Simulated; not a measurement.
# C_i (10-fold void) (−2) in a 128-atom cell of C (Fd-3m), part 2 of 2

One charge state (−2) of a self-interstitial in C (Fd-3m), run in a cell of 128 host atoms with 1 C put in.

Plane-wave PAW DFT, PBEsol; relaxation and single points of a defect supercell at fixed charge in a uniform background.

So far. Step 2 (Relaxation, PBEsol): Among the atoms that came to bonding distance: C54–C129 1.33 Å (from 1.78).

### Step 3. Single point on the relaxed structure

Level of this step: plane-wave PAW DFT, PBEsol; single point of a charged defect supercell on the structure relaxed with PBEsol.

Defect states can disperse in a cell of this size, so the energy is taken again at a 2×2×2 shifted mesh, on the relaxed structure. This run also reports how far each state near the gap is spread.

The sampling is now a 2×2×2 shifted mesh.

File qm2.point/input.yaml:

```yaml
crystal:
  checkpoint: "../qm2.relax.run"
  host: checkpoint
total_charge: -2
basis:
  ecutwfc: 420
  xc_grid: 2
hamiltonian:
  xc: pbesol
kpoints:
  mp_grid: { grid: [2, 2, 2], shift: [0.5, 0.5, 0.5] }
scf:
  occupations: { method: fermi_dirac, width: 0.01 }
  max_iter: 80
output:
  forces: true
  eigenvalues: true
  charged_corrections:
    epsilon: 5.87
    static_epsilon: 5.87
    defect_position: [0.1875, 0.6875, 0.6875]
  eigenstates: { localisation: true }
  populations: true
  band_densities: [{ bands: [v1, v1] }, { bands: [c1, c1] }]
  write_density: true
  write_potential: true
  volumetric_format: npy
  elf: true
checkpoint:
  read: "../qm2.relax.run"
  write: "../qm2.point.run"
  compress: false
  write_wavefunctions: false
  write_every: 100000
```

On the command line:

```
> dft run input.yaml --threads 8 --pin off --max-ram 22609MiB --backend cpu --events-out ev --progress --plain --runs-dir out
```

Numbers of over 12 decimals in the logs are rounded to 6 here.

Output:

```text
[...]
crystal.checkpoint: the structure is that of <dir>, a `relax` run, at its step 17: its result, under pbesol at a charge of -2 e; 129 atoms read, 0 with a starting moment; crystal.structure_sha256 for this input is
[...]
Crystal: 129 atoms, lattice volume = 718.125 Å³
Basis set: ecut = 420 eV, 14163 PW (Γ), exchange–correlation on 144×144×144 points (8 copies of the dense FFT grid, shifted against one another)
Bands: 388, of which v1, the nominal top of the filled ones, is band 259 counted from 1 (258 counted from 0)
Symmetry: 1 space group operations
[...]
k-points: 4 of 8 (time reversal used)
[...]
iter 1 solved again at ethr=7.23e-6 eV; its pass at ethr=3.10e-3 eV (dr2=3.75e-2 eV) is discarded
[...]
SCF iter   6: F=-31773.433658 eV  HF=-31773.433658 eV  |F-HF|=1.02e-8  |Δ(HF+E_count)|=   4.16e-7  Δρ=2.95e-6  dr2=4.95e-8  ethr=1.93e-11  ⟨swp⟩=13.2  Hψ=10721  notcnv=0
SCF 1 converged in 6 iterations: F = -31773.433658 eV  dr2 = 4.95e-8
[...]
SCF converged after 6 iterations
Free energy (F): -31773.433658 eV
[...]
Internal energy: -31773.433658 eV  (E = F + TS)
E sigma→0 (E₀):  -31773.433658 eV
Fermi energy:    17.357004 eV
[...]
--- Forces (eV/Å), atoms counted from 1 ---
  atom   1  C      0.03831967     0.03341904     0.04006106
  atom   2  C     -0.04821075    -0.04136503    -0.03518795
  [... 21 atoms left out ...]
  atom  24  C     -0.01746423    -0.05290768    -0.04099625
  [... 5 atoms left out ...]
  atom  30  C     -0.07696794    -0.13651151    -0.02207377
  atom  31  C      0.04233576    -0.00161494    -0.00956234
  atom  32  C      0.06538107     0.04414507     0.03468328
  [... 22 atoms left out ...]
  atom  55  C     -0.09558099     0.11858668    -0.08029218
  atom  56  C      0.04068680     0.05778211     0.01481784
  [... 4 atoms left out ...]
  atom  61  C      0.08143828     0.11095352    -0.17050856
  atom  62  C      0.02096643     0.02801608     0.05616283
  atom  63  C     -0.14572991    -0.01378828    -0.02886674
  [... 65 atoms left out ...]
  atom 129  C      0.09374563    -0.08247564     0.31666456
  max |Σ_I F_I| component: 6.61e-5 eV/Å
--- Charged-cell corrections in eV (Makov–Payne, q = -2.000 e, ε = 5.870) ---
[...]
E_corr1          = +1.582401  (monopole, q²α_M/2εL)
[...]
--- Band table (eV) ---
[...]
[... further k-points left out ...]
--- Löwdin populations: 129 sites ---
  site symbol       q [e]
     0      C      3.9962
     1      C      3.9977
  [... 21 atoms left out ...]
    23      C      3.9959
  [... 5 atoms left out ...]
    29      C      3.9784
    30      C      4.0022
    31      C      4.0330
  [... 22 atoms left out ...]
    54      C      3.9535
    55      C      3.9926
  [... 4 atoms left out ...]
    60      C      4.0535
    61      C      3.9368
    62      C      3.9720
  [... 65 atoms left out ...]
   128      C      4.1995
  spilling = 0.003559 (of n_electrons = 518.000000)
--- Band densities, each state counted as filled ---
  window                                       electrons  max residual (eV)  cut levels
  bands: [v1, v1]                               2.000000             3.5e-9           0
  bands: [c1, c1]                               2.000000             1.0e-4           0
```

Run time: 69 s. Hardware: 8 threads of Arm Neoverse V2, shared host; peak memory 5.3 GiB.

Under PBEsol at a 2×2×2 shifted mesh the largest force component on this structure is 0.32 eV/Å, so it isn't at rest in these settings.

From eigenstates.tsv, first k-point; energies on the run's zero. The participation number counts the atoms that a state is spread over, of 129; bands count from 0.

```tsv
spin	band	energy (eV)	occupation	participation	largest share on	share
both	253	12.793	2.00	76.2	C129	0.05
both	254	13.078	2.00	22.2	C61	0.15
both	255	13.302	2.00	126.2	C63	0.01
both	256	13.405	2.00	75.6	C61	0.06
both	257	15.795	2.00	5.6	C64	0.40
both	258	16.634	2.00	9.1	C129	0.31
both	259	17.991	0.00	118.4	C17	0.01
both	260	18.025	0.00	116.8	C41	0.02
both	261	18.057	0.00	117.6	C44	0.01
both	262	18.085	0.00	106.6	C4	0.02
both	263	18.190	0.00	112.8	C21	0.02
```

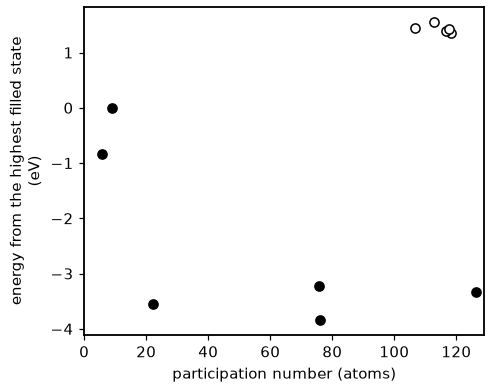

States next to the filling edge at the first k-point: energy against spread. Filled marks are occupied, open marks empty.

Under PBEsol at the first k-point of a 2×2×2 shifted mesh, the highest filled state is spread over 9 of 129 atoms, and the lowest empty one, 1.36 eV above it, is spread over 118 of 129 atoms.

Valence electrons by atom (Löwdin), nearest atoms first, with the excess over far atoms of the same element, which can also hold differences between inequivalent host sites (the log counts sites from 0):

```tsv
atom	distance from the centre (Å)	electrons	excess
C129	0.91	4.200	0.201
C63	1.00	3.972	-0.026
C31	1.58	4.002	0.004
C32	1.72	4.033	0.035
C55	1.78	3.954	-0.044
C61	1.79	4.053	0.055
C24	1.81	3.996	-0.002
C56	1.83	3.993	-0.005
```

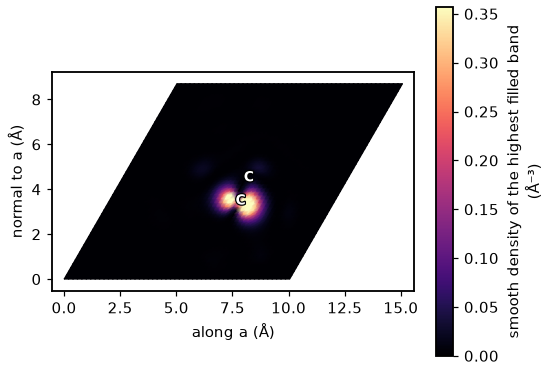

Smooth density of the highest filled band in the ac plane at fractional y = 0.688, through the centre, with atoms of C within 0.45 Å of it.

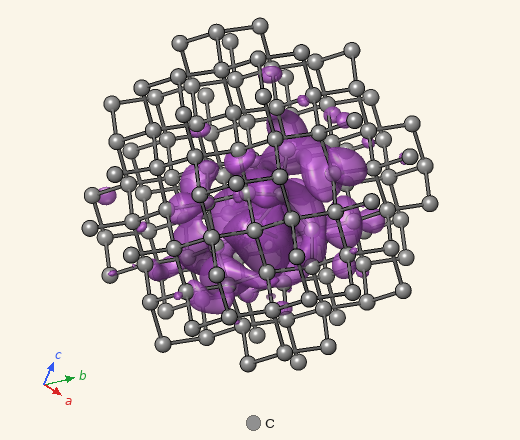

Surface of smooth density of the highest filled band = 0.009 Å⁻³, which holds about 70 % of the integral of its size. Atoms within 5.5 Å of the centre are drawn.

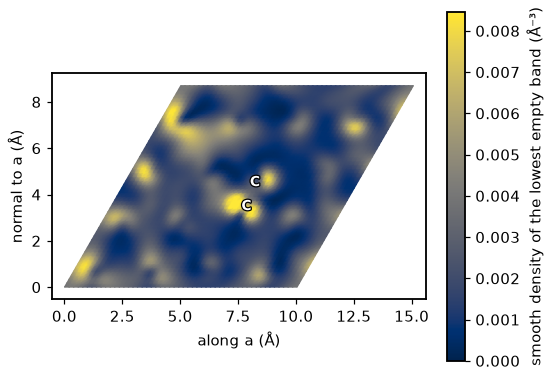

Smooth density of the lowest empty band in the ac plane at fractional y = 0.688, through the centre, with atoms of C within 0.45 Å of it.

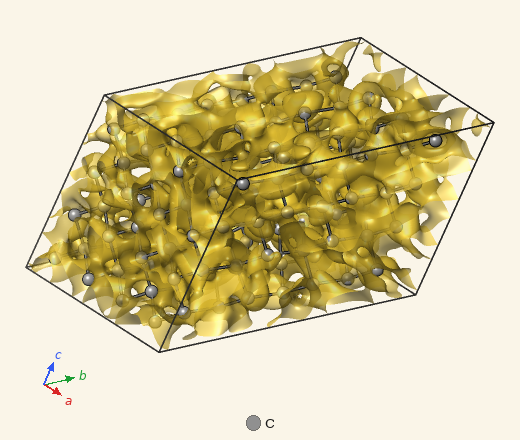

Surface of smooth density of the lowest empty band = 0.0026 Å⁻³, which holds about 70 % of the integral of its size.

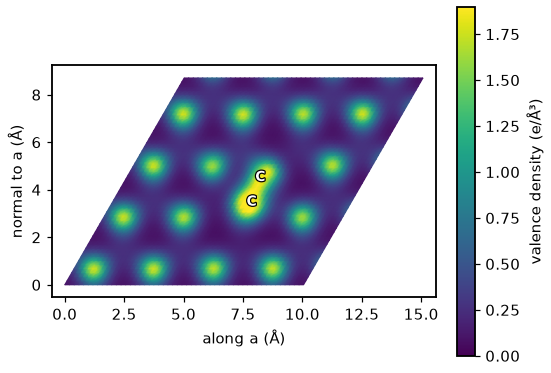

Valence density in the ac plane at fractional y = 0.688, through the centre, with atoms of C within 0.45 Å of it. It is the smooth field of the valence electrons, not physical close to the nuclei.

From the caveats of place-levels on the PBEsol run of this state at a 2×2×2 shifted mesh, each cut to its opening words:

- charge −2: it parts from the run that its charge is read beside by 2 carriers, of which the mean alone is read, by its potential at epsilon 5.87, taken for that of held [...]
- charge −2: a band-filling correction moves a carrier to the host's band edge, which changes its energy by -0.147 eV

### Step 4. Summary of results

```
charge                                                                 : −2
total moment                                                           : none, the run has no spin polarisation
energy gained in the first finished relaxation of this state as set up : 20.17 eV, from the start as set up
largest displacement from the places given at the start                : 0.90 Å
neighbours of C129                                                     : C 1.33, C 1.34, C 1.44, C 1.76, C 1.86, C 2.06, C 2.10 Å
highest filled state at the first k-point                              : spread over 9 of 129 atoms
lowest empty state at the first k-point                                : 1.36 eV above it, spread over 118 of 129 atoms
```

**Reading.** At charge −2 the cell relaxes by 20.17 eV from its start (a figure that depends in part on that start) in its first finished relaxation; after the last one (PBEsol) atoms stand up to 0.90 Å from the places given at the start; at the first k-point the highest filled state is spread over 9 of 129 atoms and the lowest empty one lies 1.36 eV above it. place-levels (PBEsol) holds charge −2 at 0 μB, and puts (−1/−2) at 4.03 eV (with band filling) (no change of the lowest state) above the valence top, with a gap of 4.02 eV. The energy fell by 20.173 eV from the randomly displaced start; against the sites as typed, C129 ends farthest off, by 0.90 Å, once the mean shift is taken out. C129 ends 0.91 Å from where it was put, so the defect's name tells the start alone. Against a neutral run at the same places, place-levels reads the difference in charge as narrow (1.23 Å where it is widest against the cell, wide from 1.42 Å); the carrier so read can be that of either run. Under PBEsol at a 2×2×2 shifted mesh, the place-levels run that reads this state adds a band-filling term of -0.15 eV, which it does where it finds carriers beyond a band edge of the host. Keep in mind: PBEsol makes the gap too small and tends to spread out bound carriers; force components of up to 0.32 eV/Å remain in a run at the final settings.

[Logs are printed without paths, hosts, clocks, repeated set-up lines and the standing remarks that a program may print on its own settings, such as how far it seeks lower states.]

[Hosts, paths, dates, database ids (printed as entryN), source tags and the programs' standing remarks are cut or masked in the printed files.]

[A defect's name tells the site on which it was built; relaxed atoms can leave that site.]

[For some hosts the program warned that the k-mesh of the response run may be too coarse for force constants and the static dielectric constant; such warnings are not shown here.]
